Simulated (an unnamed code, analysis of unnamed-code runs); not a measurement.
# Reproducing a measured optical absorption band: F centre in BaF2, part 2 of 2

How near does this set-up come to the measured optical absorption band? Subject: F centre in BaF2. Set-up: PBEsol, 96-site cell, PBEsol lattice, 420 eV, k: the zone centre alone. The model is a cell of 96 host atoms with 1 F taken out. The excitation energy is a difference of total energies with one electron moved up within one spin channel. A local or semilocal functional is the cheapest first rung.

unnamed code; PBEsol, 96-site cell, PBEsol lattice, 420 eV, k: the zone centre alone.

So far, integral of the absolute spin density (μB): step 2 (relaxation, charge 0) 1.02.

**3. Ground state**

Both spins' levels are needed to pick the two between which the electron moves, so the ground state is solved with empty bands.

This step: plane-wave PAW DFT, PBEsol; single point of a defect supercell.

ground/input.yaml

```yaml
crystal:
  lattice:
    - [12.27562132, 0.0, 0.0]
    - [0.0, 12.27562132, 0.0]
    - [0.0, 0.0, 12.27562132]
  atoms:
    - { symbol: Ba, position: [2.9617e-05, 2.9617e-05, 2.9617e-05] }
    - { symbol: Ba, position: [0.0002738, 0.250069525, 0.250069525] }
[... 3 atom lines left out ...]
    - { symbol: F, position: [0.12621098, 0.375, 0.375] }
    - { symbol: F, position: [0.375, 0.12621098, 0.375] }
    - { symbol: F, position: [0.375, 0.375, 0.12621098] }
[... 6 atom lines left out ...]
    - { symbol: Ba, position: [0.247713057, 0.247713057, 0.502286943] }
[... 3 atom lines left out ...]
    - { symbol: F, position: [0.375, 0.375, 0.62378902] }
[... 1 atom line left out ...]
    - { symbol: F, position: [0.124561885, 0.374400509, 0.625438115] }
    - { symbol: F, position: [0.374400509, 0.124561885, 0.625438115] }
[... 3 atom lines left out ...]
    - { symbol: Ba, position: [0.247713057, 0.502286943, 0.247713057] }
[... 3 atom lines left out ...]
    - { symbol: F, position: [0.375, 0.62378902, 0.375] }
[... 18 atom lines left out ...]
    - { symbol: Ba, position: [0.502286943, 0.247713057, 0.247713057] }
[... 3 atom lines left out ...]
    - { symbol: F, position: [0.62378902, 0.375, 0.375] }
[... 30 atom lines left out ...]
    - { symbol: Ba, position: [0.502286943, 0.502286943, 0.502286943] }
[... 10 atom lines left out ...]
    - { symbol: F, position: [0.875, 0.875, 0.875] }
basis:
  ecutwfc: 420
  xc_grid: 2
hamiltonian:
  xc: pbesol
kpoints:
  mp_grid: { grid: [1, 1, 1] }
magnetization:
  spin_polarized: true
  initial_magnetization: 1
  spin_locking: { lock_magnetization: hard }
scf:
  occupations: { method: fermi_dirac, width: 0.01 }
  max_iter: 120
  n_extra_bands: 30
  lower_state_search: "off"
output:
  forces: true
  eigenvalues: true
  eigenstates: { localisation: true }
checkpoint:
  read: "../relax.run"
  write: "../ground.run"
  compress: false
  write_wavefunctions: true
  write_every: 100000
```

Launch:

```console
> dft run input.yaml --threads 2 --pin off --max-ram 4710MiB --backend cpu --events-out ev --progress --plain --runs-dir out
```

Numbers of over 12 decimals in the logs are rounded to 6 here.

Output:

```text
[...]
Warning: the band count 411 (scf.n_extra_bands) hosts the net moment |M| = 1.0000 μB (N_el = 761) but caps the reachable moment at 2·n_bands − N_el = 61.0000 μB, below the 476 bands that the automatic rule leaves for it — a moment growing past the seed, or [...]
[...]
Crystal: 95 atoms, lattice volume = 1849.824 Å³
Basis set: ecut = 420 eV, 36137 PW (Γ), exchange–correlation on 180×180×180 points (8 copies of the dense FFT grid, shifted against one another)
Bands: 411, of which v1, the nominal top of the filled ones, is band 381 counted from 1 (380 counted from 0)
Symmetry: 24 space group operations
[...]
k-points: 1
[...]
Starting moments: Σ|m| = 1 μB on 95 of 95 sites; this step starts from the density that it was given
[...]
--- Forces (eV/Å), atoms counted from 1 ---
  atom   1  Ba    -0.00003652    -0.00003652    -0.00003652
  atom   2  Ba    -0.00098772    -0.00034861    -0.00034861
  [... 3 atoms left out ...]
  atom   6  F     -0.00266169     0.00000000    -0.00000000
  atom   7  F     -0.00000000    -0.00266169     0.00000000
  atom   8  F     -0.00000000    -0.00000000    -0.00266169
  [... 6 atoms left out ...]
  atom  15  Ba     0.00146734     0.00146734    -0.00146734
  [... 3 atoms left out ...]
  atom  19  F     -0.00000000     0.00000000     0.00266169
  [... 6 atoms left out ...]
  atom  26  Ba     0.00146734    -0.00146734     0.00146734
  [... 3 atoms left out ...]
  atom  30  F     -0.00000000     0.00266169     0.00000000
  [... 18 atoms left out ...]
  atom  49  Ba    -0.00146734     0.00146734     0.00146734
  [... 3 atoms left out ...]
  atom  53  F      0.00266169     0.00000000    -0.00000000
  [... 30 atoms left out ...]
  atom  84  Ba    -0.00146734    -0.00146734    -0.00146734
  [... 11 atoms left out ...]
  max |Σ_I F_I| component: 2.60e-18 eV/Å
--- Band table (eV) ---
[...]
[key lines of the parts left out:]
SCF converged after 2 iterations
Magnetization: 1.0000 μB (381.0000 up, 380.0000 down)
Free energy (F): -238223.761686 eV
Fermi energy:    9.372414 (↑ 9.587273, ↓ 6.544775) eV
```

The job ended after 63 s (2 threads of Arm Neoverse V1, shared host; peak memory 3.7 GiB).

Read from the output:

```
free energy                           : -238223.7617 eV
total moment                          : 1 μB
integral of the absolute spin density : 1.022 μB
spin contamination                    : 6.77e-4
```

From eigenstates.tsv, first k-point; energies on the run's zero. The participation number counts the atoms that a state is spread over, of 95; bands count from 0.

| spin | band | energy (eV) | occupation | participation | largest share on | share |
| --- | --- | --- | --- | --- | --- | --- |
| down | 374 | 3.252 | 1.00 | 49.5 | F93 | 0.04 |
| down | 375 | 3.252 | 1.00 | 48.2 | F20 | 0.04 |
| down | 376 | 3.252 | 1.00 | 49.0 | F19 | 0.04 |
| down | 377 | 3.256 | 1.00 | 50.5 | F23 | 0.03 |
| down | 378 | 3.256 | 1.00 | 49.4 | F23 | 0.04 |
| down | 379 | 3.256 | 1.00 | 48.4 | F35 | 0.04 |
| down | 380 | 9.814 | 0.00 | 37.3 | Ba15 | 0.06 |
| down | 381 | 10.492 | 0.00 | 69.4 | Ba15 | 0.04 |
| down | 382 | 10.492 | 0.00 | 70.0 | Ba49 | 0.04 |
| down | 383 | 10.492 | 0.00 | 75.8 | Ba84 | 0.03 |
| down | 384 | 10.535 | 0.00 | 33.6 | Ba15 | 0.07 |
| up | 375 | 3.251 | 1.00 | 47.4 | F35 | 0.04 |
| up | 376 | 3.251 | 1.00 | 49.0 | F79 | 0.04 |
| up | 377 | 3.255 | 1.00 | 46.7 | F23 | 0.05 |
| up | 378 | 3.255 | 1.00 | 47.8 | F35 | 0.05 |
| up | 379 | 3.255 | 1.00 | 46.3 | F59 | 0.05 |
| up | 380 | 8.931 | 1.00 | 10.8 | Ba15 | 0.14 |
| up | 381 | 10.244 | 0.00 | 85.8 | Ba15 | 0.02 |
| up | 382 | 10.382 | 0.00 | 38.3 | Ba15 | 0.07 |
| up | 383 | 10.382 | 0.00 | 41.4 | Ba84 | 0.06 |
| up | 384 | 10.382 | 0.00 | 38.5 | Ba84 | 0.06 |
| up | 385 | 10.688 | 0.00 | 61.2 | Ba75 | 0.04 |

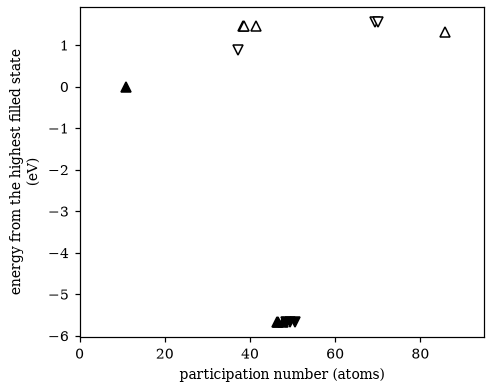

States next to the filling edge at the first k-point: energy against spread. Filled marks are occupied, open marks empty; triangles up and down are the spins.

Under PBEsol at the zone centre alone, the highest filled state is spin up, spread over 11 of 95 atoms, and the lowest empty one, 0.88 eV above it, is spin down, spread over 37 of 95 atoms.

The atoms' spheres hold 0.15 of the 1 μB, none over 0.03 μB.

**4. Excited state at the ground state's structure**

One electron is moved to the upper level and held there by its overlap; at the ground state's structure the energy difference is the vertical absorption.

This step: plane-wave PAW DFT, PBEsol; single point of a defect supercell.

excited/input.yaml, as its differences from ground/input.yaml of step 3:

```diff
@@ -43,4 +43,9 @@
 scf:
-  occupations: { method: fermi_dirac, width: 0.01 }
-  max_iter: 120
+  occupations:
+    method: fermi_dirac
+    width: 0.01
+    excite:
+      from: { channel: up, k: 0, band: v1, track: overlap }
+      to: { channel: up, k: 0, band: [c2, c4], track: overlap }
+  max_iter: 150
   n_extra_bands: 30
@@ -49,7 +54,5 @@
   forces: true
-  eigenvalues: true
-  eigenstates: { localisation: true }
 checkpoint:
-  read: "../relax.run"
-  write: "../ground.run"
+  read: "../ground.run"
+  write: "../excited.run"
   compress: false
```

Output:

```text
[...]
Crystal: 95 atoms, lattice volume = 1849.824 Å³
Basis set: ecut = 420 eV, 36137 PW (Γ), exchange–correlation on 180×180×180 points (8 copies of the dense FFT grid, shifted against one another)
Bands: 411, of which v1, the nominal top of the filled ones, is band 381 counted from 1 (380 counted from 0)
Symmetry: 24 space group operations
[...]
k-points: 1
Excitation: hole v1 ↑ at k 0, (0, 0, 0); particle c2 to c4 ↑ at k 0, (0, 0, 0); 1.000000e0 electrons a cell; the bands as a deck names them, k counted from 0 among the points solved; in brackets its point in fractional reciprocal coordinates
[...]
iter 1 solved again at ethr=2.49e-12 eV; its pass at ethr=3.10e-3 eV (dr2=1.90e-8 eV) is discarded
[...]
--- Forces (eV/Å), atoms counted from 1 ---
  atom   1  Ba     0.01142906     0.01142906     0.01142906
  atom   2  Ba     0.03439982    -0.02237667    -0.02237667
  [... 3 atoms left out ...]
  atom   6  F      0.14928977     0.00000000     0.00000000
  atom   7  F     -0.00000000     0.14928977     0.00000000
  atom   8  F     -0.00000000     0.00000000     0.14928977
  [... 6 atoms left out ...]
  atom  15  Ba    -0.18746957    -0.18746957     0.18746957
  [... 3 atoms left out ...]
  atom  19  F     -0.00000000    -0.00000000    -0.14928977
  [... 6 atoms left out ...]
  atom  26  Ba    -0.18746957     0.18746957    -0.18746957
  [... 3 atoms left out ...]
  atom  30  F     -0.00000000    -0.14928977    -0.00000000
  [... 18 atoms left out ...]
  atom  49  Ba     0.18746957    -0.18746957    -0.18746957
  [... 3 atoms left out ...]
  atom  53  F     -0.14928977     0.00000000     0.00000000
  [... 30 atoms left out ...]
  atom  84  Ba     0.18746957     0.18746957     0.18746957
  [... 11 atoms left out ...]
  max |Σ_I F_I| component: 7.11e-17 eV/Å
--- Band table (eV) ---
[...]
[key lines of the parts left out:]
Converged-ψ floor refinement (derivative, response, wavefunction or occupation consumer): ⟨swp⟩=1.5  Hψ=1647  notcnv=0
SCF converged after 13 iterations
Magnetization: 1.0000 μB (381.0000 up, 380.0000 down)
Free energy (F): -238222.228033 eV
Fermi energy:    6.204436 (↑ 6.780626, ↓ 6.201358) eV  (of the remaining states, beside the excitation)
```

It took 2.9 min on 2 threads; peak memory 3.9 GiB.

Numbers from this step:

```
free energy                           : -238222.2280 eV
total moment                          : 1 μB
integral of the absolute spin density : 1.011 μB
spin contamination                    : 8.25e-4
```

**5. Summary of results**

```yaml
difference_of_the_two_kohn_sham_levels: 1.45 eV
vertical_absorption_energy: 1.53 eV
time_of_the_whole_chain: 13 min on 2 threads
```

Vertical absorption energy: computed 1.53 eV, measured 2.03 eV; 0.50 eV below the measurement. The excited 2p-like state of an F centre is diffuse and lies near the conduction band, so small cells and semilocal functionals mix it with band states. The measured peak is a vertical transition broadened by phonons.

[Logs are printed without paths, hosts, clocks, repeated set-up lines and the standing remarks that a program may print on its own settings, such as how far it seeks lower states.]

[Hosts, paths, dates, database ids (printed as entryN), source tags and the programs' standing remarks are cut or masked in the printed files.]

[For some hosts the program warned that the k-mesh of the response run may be too coarse for force constants and the static dielectric constant; such warnings are not shown here.]
